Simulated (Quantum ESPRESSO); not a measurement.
**How CaF2 (Fm-3m) screens a charge (Quantum ESPRESSO)**

Aim: the relaxed cell of CaF2 (Fm-3m) and its electronic and static dielectric tensors, which screen a charged defect from its periodic copies.

Method: Quantum ESPRESSO plane-wave DFT, PBEsol, GBRV 1.5 PBEsol potentials, in Quantum ESPRESSO 7.5.

The experiments to compare with:

“Microwave characterisation of CaF2 at cryogenic temperatures using a dielectric resonator technique” (2012, arxiv:1209.0110) reports for CaF2, fluorite, by TE011 dielectric resonator (Bridgman-grown crystal machined into a cylinder, 15 K): static dielectric constant (real relative permittivity at 29.25 GHz, 15 K) 6.483 ± 0.026 [Microwave value at 29.25 GHz; abstract gives 6.484 at 15 K; uncertainty dominated by …].

**1. Set-up**

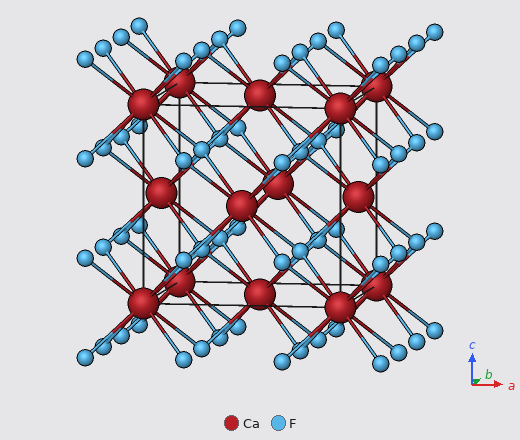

The starting structure, seen slightly off an axis (calcium red, fluorine blue). This picture shows the conventional cell, with its axes. Some periodic images of atoms are drawn too.

**2. Relaxing cell and atoms**

Linear response needs a structure at rest, so cell and atoms are relaxed first, and a last SCF run takes the basis of the final cell.

Contents of pw.in:

```
&CONTROL
  calculation = 'vc-relax'
  prefix = 'pwscf'
  outdir = './tmp'
  pseudo_dir = './pseudo'
  tprnfor = .true.
  tstress = .true.
  disk_io = 'low'
  nstep = 70
  forc_conv_thr = 0.00019
  etot_conv_thr = 0.0001
/
&SYSTEM
  ibrav = 0
  nat = 3
  ntyp = 2
  ecutwfc = 40
  ecutrho = 324
  nbnd = 16
  occupations = 'fixed'
/
&ELECTRONS
  conv_thr = 3d-09
  electron_maxstep = 100
  mixing_beta = 0.5
/
&IONS
  ion_dynamics = 'bfgs'
/
&CELL
  press_conv_thr = 0.3
/
ATOMIC_SPECIES
Ca    40.0780 ca_pbesol_v1.uspp.F.UPF
F     18.9984 f_pbesol_v1.4.uspp.F.UPF
CELL_PARAMETERS angstrom
   0.0000000000    2.7580260000    2.7580260000
   2.7580260000    0.0000000000    2.7580260000
   2.7580260000    2.7580260000    0.0000000000
ATOMIC_POSITIONS crystal
Ca     0.0000000000    0.0000000000    0.0000000000
F      0.7500000000    0.7500000000    0.7500000000
F      0.2500000000    0.2500000000    0.2500000000
K_POINTS automatic
8 8 8 0 0 0
```

The run is started by

```bash
> OMP_NUM_THREADS=1 mpirun -n 8 pw.x -nk 8 -in pw.in > pw.out
```

Output:

```text
[shortened: banners, details of potentials and solvers, and blank lines are left out]
     Message from routine setup:
     using ibrav=0 with symmetry is DISCOURAGED, use correct ibrav instead
     K-points division:     npool     =       8
     G-vector sticks info
     bravais-lattice index     =            0
     lattice parameter (alat)  =       7.3708  a.u.
     unit-cell volume          =     283.1533 (a.u.)^3
     number of atoms/cell      =            3
     number of atomic types    =            2
     number of electrons       =        24.00
     number of Kohn-Sham states=           16
     kinetic-energy cutoff     =      40.0000  Ry
     charge density cutoff     =     324.0000  Ry
     scf convergence threshold =      3.0E-09
     mixing beta               =       0.5000
     number of iterations used =            8  plain     mixing
     energy convergence thresh.=      1.0E-04
     force convergence thresh. =      1.9E-04
     press convergence thresh. =      3.0E-01
     Exchange-correlation= SLA  PW   PSX  PSC
                           (   1   4  10   8   0   0   0)
     nstep                     =           70
     crystal axes: (cart. coord. in units of alat)
               a(1) = (   0.000000   0.707107   0.707107 )
               a(2) = (   0.707107   0.000000   0.707107 )
               a(3) = (   0.707107   0.707107   0.000000 )
     PseudoPot. # 1 for Ca read from file:
     ca_pbesol_v1.uspp.F.UPF
     Pseudo is Ultrasoft + core correction, Zval = 10.0
[...]
PseudoPot. # 2 for F  read from file:
     f_pbesol_v1.4.uspp.F.UPF
     Pseudo is Ultrasoft, Zval =  7.0
     atomic species   valence    mass     pseudopotential
     Ca               10.00    40.07800     Ca( 1.00)
     F                 7.00    18.99840     F ( 1.00)
     48 Sym. Ops., with inversion, found
     site n.     atom                  positions (alat units)
         1        Ca     tau(   1) = (   0.0000000   0.0000000   0.0000000  )
         2        F      tau(   2) = (   1.0606602   1.0606602   1.0606602  )
[...]
number of k points=    29
                       cart. coord. in units 2pi/alat
        k(    1) = (   0.0000000   0.0000000   0.0000000), wk =   0.0039062
        k(    2) = (   0.0883883   0.0883883  -0.0883883), wk =   0.0312500
[...]
Dense  grid:    27941 G-vectors     FFT dimensions: (  45,  45,  45)
     Smooth grid:     9721 G-vectors     FFT dimensions: (  30,  30,  30)
     Check: negative core charge=   -0.000002
     starting charge      23.9948, renormalised to      24.0000
     Self-consistent Calculation
     iteration #  1     ecut=    40.00 Ry     beta= 0.50
     total energy              =    -172.32343181 Ry
     estimated scf accuracy    <       0.31019646 Ry
     iteration #  2     ecut=    40.00 Ry     beta= 0.50
[...]
total energy              =    -172.42474212 Ry
     estimated scf accuracy    <          4.7E-09 Ry
     iteration # 11     ecut=    40.00 Ry     beta= 0.50
[...]
k = 0.0000 0.0000 0.0000 (  1243 PWs)   bands (ev):
   -32.9975 -16.7724 -16.0307 -14.0164 -14.0164 -14.0164   0.9280   0.9280
     0.9280   2.7226   2.7226   2.7226   9.9116  11.9894  11.9894  13.9691
          k = 0.0884 0.0884-0.0884 (  1218 PWs)   bands (ev):
   -32.9932 -16.8114 -16.0682 -14.0220 -14.0220 -13.9492   0.9958   0.9958
     1.0487   2.5434   2.6529   2.6529  10.3095  12.0202  12.0202  13.8234
     [... the bands of further k-points are left out ...]
     highest occupied, lowest unoccupied level (ev):     2.9756    9.9116
!    total energy              =    -172.42474212 Ry
     estimated scf accuracy    <          2.7E-10 Ry
[...]
convergence has been achieved in  11 iterations
     Forces acting on atoms (cartesian axes, Ry/au):
     atom    1 type  1   force =    -0.00000000    0.00000000   -0.00000000
     atom    2 type  2   force =     0.00000000    0.00000000    0.00000000
[...]
Total force =     0.000000     Total SCF correction =     0.000000
          total   stress  (Ry/bohr**3)                   (kbar)     P=      -44.29
  -0.00030105   0.00000000   0.00000000          -44.29        0.00        0.00
   0.00000000  -0.00030105   0.00000000            0.00      -44.29        0.00
[...]
number of scf cycles    =   1
     number of bfgs steps    =   0
     enthalpy           new  =    -172.4247421174 Ry
     new trust radius        =       0.0253294102 bohr
[...]
new unit-cell volume =    276.80799 a.u.^3 (    41.01871 Ang^3 )
[...]
CELL_PARAMETERS (angstrom)
   0.000000000   2.737268139   2.737268139
   2.737268139   0.000000000   2.737268139
[...]
ATOMIC_POSITIONS (crystal)
Ca               0.0000000000       -0.0000000000        0.0000000000
F                0.7500000000        0.7500000000        0.7500000000
[...]
Self-consistent Calculation
[...]
k = 0.0000 0.0000 0.0000 (  1243 PWs)   bands (ev):
[...]
k = 0.0901 0.0901-0.0901 (  1218 PWs)   bands (ev):
[...]
[... the bands of further k-points are left out ...]
     highest occupied, lowest unoccupied level (ev):     3.5242   10.7862
!    total energy              =    -172.42713009 Ry
[...]
convergence has been achieved in   7 iterations
     Forces acting on atoms (cartesian axes, Ry/au):
[...]
Total force =     0.000000     Total SCF correction =     0.000000
          total   stress  (Ry/bohr**3)                   (kbar)     P=        1.78
[...]
number of scf cycles    =   3
     number of bfgs steps    =   2
     enthalpy           old  =    -172.4262939520 Ry
     enthalpy           new  =    -172.4271300915 Ry
     CASE: enthalpy          _new < enthalpy          _old
     new trust radius        =       0.0022521150 bohr
[...]
new unit-cell volume =    268.02171 a.u.^3 (    39.71672 Ang^3 )
[...]
CELL_PARAMETERS (angstrom)
[...]
ATOMIC_POSITIONS (crystal)
[...]
Self-consistent Calculation
[...]
End of self-consistent calculation
          k = 0.0000 0.0000 0.0000 (  1139 PWs)   bands (ev):
   -32.2043 -16.3795 -15.5528 -13.2254 -13.2254 -13.2254   1.2825   1.2825
     1.2825   3.2412   3.2412   3.2412  10.7533  12.7258  12.7258  14.9301
          k = 0.0900 0.0900-0.0900 (  1155 PWs)   bands (ev):
   -32.1985 -16.4230 -15.5960 -13.2325 -13.2325 -13.1522   1.3566   1.3566
     1.4195   3.0507   3.1660   3.1660  11.1623  12.7623  12.7623  14.7715
     [... the bands of further k-points are left out ...]
     highest occupied, lowest unoccupied level (ev):     3.5036   10.7533
!    total energy              =    -172.42683774 Ry
[...]
The total energy is the sum of the following terms:
     one-electron contribution =     -66.59332603 Ry
     hartree contribution      =      45.64864546 Ry
     xc contribution           =     -30.41029475 Ry
     ewald contribution        =    -121.07186242 Ry
     convergence has been achieved in  11 iterations
     Forces acting on atoms (cartesian axes, Ry/au):
     atom    1 type  1   force =     0.00000000    0.00000000   -0.00000000
     atom    2 type  2   force =     0.00000000    0.00000000    0.00000000
[...]
Total force =     0.000000     Total SCF correction =     0.000000
          total   stress  (Ry/bohr**3)                   (kbar)     P=       -2.19
  -0.00001490   0.00000000  -0.00000000           -2.19        0.00       -0.00
   0.00000000  -0.00001490  -0.00000000            0.00       -2.19       -0.00
[...]
JOB DONE.
```

Run time: 9.7 s. Hardware: 8 MPI ranks of Arm Neoverse V2, shared host; peak memory 0.59 GiB.

The volume goes from 41.96 to 39.72 Å³, a change of -5.3 %.

**3. Response to a field and to displacements**

After an SCF run on the relaxed cell, ph.x solves the response to a uniform field (electronic tensor, Born charges) and to each displacement at the zone centre; dynmat.x imposes the sum rule and adds the polar modes' share, which gives the static tensor.

Contents of pw.in:

```
&CONTROL
  calculation = 'scf'
  prefix = 'pwscf'
  outdir = './tmp'
  pseudo_dir = './pseudo'
  tprnfor = .true.
  disk_io = 'low'
/
&SYSTEM
  ibrav = 0
  nat = 3
  ntyp = 2
  ecutwfc = 40
  ecutrho = 324
  nbnd = 16
  occupations = 'fixed'
/
&ELECTRONS
  conv_thr = 3d-09
  electron_maxstep = 100
  mixing_beta = 0.5
/
ATOMIC_SPECIES
Ca    40.0780 ca_pbesol_v1.uspp.F.UPF
F     18.9984 f_pbesol_v1.4.uspp.F.UPF
CELL_PARAMETERS angstrom
   0.0000000000    2.7079922612    2.7079922612
   2.7079922612    0.0000000000    2.7079922612
   2.7079922612    2.7079922612    0.0000000000
ATOMIC_POSITIONS crystal
Ca     0.0000000000    0.0000000000    0.0000000000
F      0.7500000000    0.7500000000    0.7500000000
F      0.2500000000    0.2500000000    0.2500000000
K_POINTS automatic
8 8 8 0 0 0
```

Contents of ph.in:

```
dielectric tensors
&INPUTPH
  prefix = 'pwscf'
  outdir = './tmp'
  tr2_ph = 1d-15
  epsil = .true.
  trans = .true.
  fildyn = 'dyn'
  alpha_mix(1) = 0.5
/
0.0 0.0 0.0
```

Contents of dynmat.in:

```
&INPUT
  fildyn = 'dyn'
  asr = 'crystal'
  lperm = .true.
/
```

The run is started by

```bash
> OMP_NUM_THREADS=1 mpirun -n 8 pw.x -nk 8 -in pw.in > pw.out
> OMP_NUM_THREADS=1 mpirun -n 8 ph.x -nk 8 -in ph.in > ph.out
> OMP_NUM_THREADS=1 dynmat.x -in dynmat.in > dynmat.out
```

Output:

```text
[shortened: banners, details of potentials and solvers, and blank lines are left out]
[banner, memory and clock lines left out]
     ./tmp/pwscf.save/
     IMPORTANT: XC functional enforced from input :
     Exchange-correlation= PBESOL
                           (   1   4  10   8   0   0   0)
     Any further DFT definition will be discarded
     Please, verify this is what you really want
     G-vector sticks info
     Check: negative core charge=   -0.000002
     Number and degeneracy of irreps per q-point
       N         xq(1)         xq(2)         xq(3)   N irreps
       1   0.000000000   0.000000000   0.000000000       3
        3   3   3
     Calculation of q =    0.0000000   0.0000000   0.0000000
     dielectric tensors
     bravais-lattice index     =            0
     lattice parameter (alat)  =       7.2370  a.u.
     unit-cell volume          =     268.0210 (a.u.)^3
     number of atoms/cell      =            3
     number of atomic types    =            2
     kinetic-energy cut-off    =      40.0000  Ry
     charge density cut-off    =     324.0000  Ry
     convergence threshold     =      1.0E-15
     beta                      =       0.5000
     number of iterations used =            4
     Exchange-correlation= PBESOL
                           (   1   4  10   8   0   0   0)
     crystal axes: (cart. coord. in units of alat)
               a(1) = (  0.0000  0.7071  0.7071 )
               a(2) = (  0.7071  0.0000  0.7071 )
               a(3) = (  0.7071  0.7071  0.0000 )
     Atoms inside the unit cell:
     site n.  atom      mass           positions (alat units)
        1  Ca     40.0780   tau(    1) = (    0.00000    0.00000    0.00000  )
        2  F      18.9984   tau(    2) = (    1.06066    1.06066    1.06066  )
        3  F      18.9984   tau(    3) = (    0.35355    0.35355    0.35355  )
     Computing dynamical matrix for
                    q = (   0.0000000   0.0000000   0.0000000 )
     49 Sym.Ops. (with q -> -q+G )
     G cutoff =  429.8410  (  26469 G-vectors)     FFT grid: ( 45, 45, 45)
     G cutoff =  212.2672  (   9257 G-vectors)  smooth grid: ( 30, 30, 30)
     number of k points=    29
                       cart. coord. in units 2pi/alat
        k(    1) = (   0.0000000   0.0000000   0.0000000), wk =   0.0039062
        k(    2) = (   0.0883883   0.0883883  -0.0883883), wk =   0.0312500
[...]
PseudoPot. # 1 for Ca read from file:
     ca_pbesol_v1.uspp.F.UPF
     Pseudo is Ultrasoft + core correction, Zval = 10.0
[...]
PseudoPot. # 2 for F  read from file:
     f_pbesol_v1.4.uspp.F.UPF
     Pseudo is Ultrasoft, Zval =  7.0
     Mode symmetry, O_h (m-3m)  point group:
     Electric field:
     Dielectric constant
     Born effective charges as d Force / d E
     Atomic displacements:
     There are    3 irreducible representations
     Representation     1      3 modes -  To be done
     Representation     2      3 modes -  To be done
     Representation     3      3 modes -  To be done
     Alpha used in Ewald sum =   2.8000
     Electric Fields Calculation
      thresh= 1.000E-02 alpha_mix =  0.500 |ddv_scf|^2 =  1.967E-08
      thresh= 1.403E-05 alpha_mix =  0.500 |ddv_scf|^2 =  1.702E-09
      thresh= 4.125E-06 alpha_mix =  0.500 |ddv_scf|^2 =  3.034E-10
      thresh= 1.742E-06 alpha_mix =  0.500 |ddv_scf|^2 =  8.877E-12
      thresh= 2.979E-07 alpha_mix =  0.500 |ddv_scf|^2 =  5.750E-14
      thresh= 2.398E-08 alpha_mix =  0.500 |ddv_scf|^2 =  1.496E-15
      thresh= 3.868E-09 alpha_mix =  0.500 |ddv_scf|^2 =  1.172E-16
     End of electric fields calculation
          Dielectric constant in cartesian axis
          (       2.315679122       0.000000000      -0.000000000 )
          (       0.000000000       2.315679122      -0.000000000 )
          (      -0.000000000      -0.000000000       2.315679122 )
          Effective charges (d Force / dE) in cartesian axis without acoustic sum rule applied (asr)
           atom    1  Ca    Mean Z*:        2.37214
[...]
0.00836        0.00000        0.00000
              0.00000        0.00836        0.00000
[...]
Effective charges (d Force / dE) in cartesian axis with asr applied:
           atom    1  Ca    Mean Z*:        2.36935
      E*x (        2.36935        0.00000       -0.00000 )
      E*y (        0.00000        2.36935       -0.00000 )
      E*z (       -0.00000       -0.00000        2.36935 )
           atom    2  F     Mean Z*:       -1.18467
      E*x (       -1.18467       -0.00000        0.00000 )
      E*y (       -0.00000       -1.18467        0.00000 )
      E*z (        0.00000        0.00000       -1.18467 )
           atom    3  F     Mean Z*:       -1.18467
      E*x (       -1.18467       -0.00000        0.00000 )
      E*y (       -0.00000       -1.18467       -0.00000 )
      E*z (        0.00000       -0.00000       -1.18467 )
     Representation #   1 modes #   1   2   3
     Self-consistent Calculation
[...]
Self-consistent Calculation
      thresh= 1.000E-02 alpha_mix =  0.500 |ddv_scf|^2 =  8.109E-07
      thresh= 9.005E-05 alpha_mix =  0.500 |ddv_scf|^2 =  5.127E-09
      thresh= 7.161E-06 alpha_mix =  0.500 |ddv_scf|^2 =  5.869E-10
      thresh= 2.423E-06 alpha_mix =  0.500 |ddv_scf|^2 =  2.791E-12
      thresh= 1.671E-07 alpha_mix =  0.500 |ddv_scf|^2 =  3.146E-14
      thresh= 1.774E-08 alpha_mix =  0.500 |ddv_scf|^2 =  2.976E-15
      thresh= 5.455E-09 alpha_mix =  0.500 |ddv_scf|^2 =  1.109E-16
     End of self-consistent calculation
     Convergence has been achieved
     Number of q in the star =    1
     List of q in the star:
          1   0.000000000   0.000000000   0.000000000
          Dielectric constant in cartesian axis
          (       2.315679122       0.000000000      -0.000000000 )
          (       0.000000000       2.315679122      -0.000000000 )
          (      -0.000000000      -0.000000000       2.315679122 )
          Effective charges (d Force / dE) in cartesian axis without acoustic sum rule applied (asr)
           atom    1  Ca    Mean Z*:        2.37214
      Ex  (        2.37214        0.00000       -0.00000 )
      Ey  (        0.00000        2.37214        0.00000 )
      Ez  (        0.00000       -0.00000        2.37214 )
           atom    2  F     Mean Z*:       -1.18189
      Ex  (       -1.18189       -0.00000        0.00000 )
      Ey  (       -0.00000       -1.18189        0.00000 )
      Ez  (        0.00000        0.00000       -1.18189 )
           atom    3  F     Mean Z*:       -1.18189
      Ex  (       -1.18189        0.00000        0.00000 )
      Ey  (        0.00000       -1.18189        0.00000 )
      Ez  (        0.00000        0.00000       -1.18189 )
          Effective charges Sum: Mean:        0.00836
              0.00836        0.00000        0.00000
              0.00000        0.00836        0.00000
[...]
Effective charges (d Force / dE) in cartesian axis with asr applied:
           atom    1  Ca    Mean Z*:        2.36935
      E*x (        2.36935        0.00000       -0.00000 )
      E*y (        0.00000        2.36935       -0.00000 )
      E*z (       -0.00000       -0.00000        2.36935 )
           atom    2  F     Mean Z*:       -1.18467
      E*x (       -1.18467       -0.00000        0.00000 )
      E*y (       -0.00000       -1.18467        0.00000 )
      E*z (        0.00000        0.00000       -1.18467 )
           atom    3  F     Mean Z*:       -1.18467
      E*x (       -1.18467       -0.00000        0.00000 )
      E*y (       -0.00000       -1.18467       -0.00000 )
      E*z (        0.00000       -0.00000       -1.18467 )
     Diagonalizing the dynamical matrix
     q = (    0.000000000   0.000000000   0.000000000 )
 **************************************************************************
     freq (    1) =       0.140592 [THz] =       4.689628 [cm-1]
     freq (    2) =       0.140592 [THz] =       4.689628 [cm-1]
     freq (    3) =       0.140592 [THz] =       4.689628 [cm-1]
     freq (    4) =       7.538436 [THz] =     251.455146 [cm-1]
     freq (    5) =       7.538436 [THz] =     251.455146 [cm-1]
     freq (    6) =       7.538436 [THz] =     251.455146 [cm-1]
     freq (    7) =       9.609322 [THz] =     320.532479 [cm-1]
     freq (    8) =       9.609322 [THz] =     320.532479 [cm-1]
     freq (    9) =       9.609322 [THz] =     320.532479 [cm-1]
 **************************************************************************
     Mode symmetry, O_h (m-3m)  point group:
     freq (   1-   3) =          4.7  [cm-1]   --> T_1u G_15  G_4- I
     freq (   4-   6) =        251.5  [cm-1]   --> T_1u G_15  G_4- I
     freq (   7-   9) =        320.5  [cm-1]   --> T_2g G_25' G_5+ R
     INITIALIZATION:
     DIELECTRIC CONSTANT AND EFFECTIVE CHARGES:
     DYNAMICAL MATRIX:
      Additional routines
```

Run time: 51 s. Hardware: 8 MPI ranks; peak memory 0.76 GiB; 6.8 min of CPU time.

dynmat.x ends with

```
# mode   [cm-1]    [THz]      IR
    1     -0.00   -0.0000    0.0000
    2     -0.00   -0.0000    0.0000
    3      0.00    0.0000    0.0000
    4    251.32    7.5345    6.6403
    5    251.32    7.5345    6.6403
    6    251.32    7.5345    6.6403
    7    320.53    9.6093    0.0000
    8    320.53    9.6093    0.0000
    9    320.53    9.6093    0.0000

Electronic dielectric permittivity tensor (relative, adimensional)
         2.315679    0.000000   -0.000000
         0.000000    2.315679   -0.000000
        -0.000000   -0.000000    2.315679

 ... with zone-center polar mode contributions
         7.961143    0.000000    0.000000
         0.000000    7.961143    0.000000
         0.000000   -0.000000    7.961143
```

Electronic dielectric tensor:

```
2.32 0.00 0.00
0.00 2.32 0.00
0.00 0.00 2.32
```

Static dielectric tensor:

```
7.96 0.00 0.00
0.00 7.96 0.00
0.00 0.00 7.96
```

Optical modes at the zone centre without the long-range field (cm⁻¹): 251, 251, 251, 321, 321, 321.

**4. Results**

| Item | Value |
| --- | --- |
| electronic dielectric constant, mean | 2.32 |
| static dielectric constant, mean | 7.96 |
| lowest optical mode | 251 cm⁻¹ |
| highest optical mode without the long-range field | 321 cm⁻¹ |

In words: The electrons alone screen by 2.32 on average and the ions raise this to 7.96, so the ions give 71 % of the static constant. All optical modes are real, so the cell is stable against zone-centre distortions; other wavevectors weren't tested. A semilocal functional tends to give too large an electronic constant, the mesh wasn't converged for it, and all is harmonic and at 0 K.

Comparison with the measured values:

```
                                       quantity  measured  PBEsol GBRV, Quantum ESPRESSO
static dielectric constant (mean of the tensor)     6.483                 7.96 (+22.8 %)
```

Measured values from arxiv:1209.0110 (2012).

**Verdict.** The static dielectric constant is off by +22.8 %: fair agreement. The grades are ours: good and fair within 10 and 25 % for the static dielectric constant. Zero-point motion and thermal motion (measured at up to 15 K) are not in the computed static dielectric constant.

[Logs are printed without paths, hosts, clocks, repeated set-up lines and the standing remarks that a program may print on its own settings, such as how far it seeks lower states.]

[Hosts, paths, dates, database ids (printed as entryN), source tags and the programs' standing remarks are cut or masked in the printed files.]
